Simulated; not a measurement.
# Electron bands of Cu₃N

Cu₃N, cubic, space group Pm3̄m (No. 221); a = 3.807 Å. The bands below were computed with PBE (a plane-wave cutoff of 420 eV and 6 × 6 × 6 k-points). Dots are the computed points. Zero is the top of the valence band.

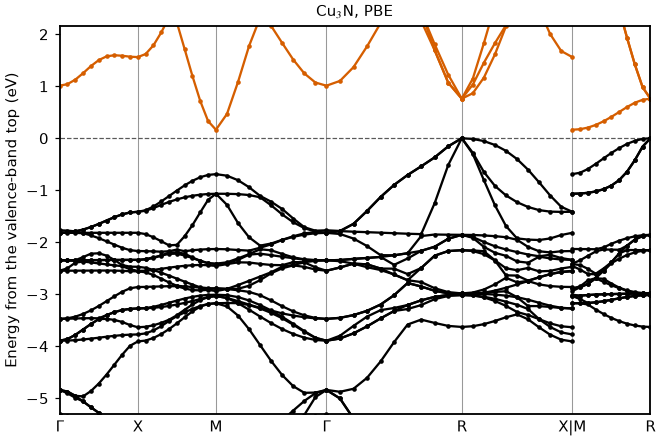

Along this path the valence-band top lies at R and the conduction-band bottom at M. That makes an indirect gap of 0.16 eV. Vertical transitions start at 0.69 eV, between M and R (about 50 % of the way from M). Gaps from PBE tend to fall short of measured ones, often by a third or more.

The run (SCF, optical response and bands, PBE, Cu3N, 4 atoms, k-mesh 6×6×6, cutoff 420 eV, dense mesh 10×10×10) took 42 s on 4 threads of Intel Xeon at 2.50GHz (Skylake/Cascade Lake), shared host.
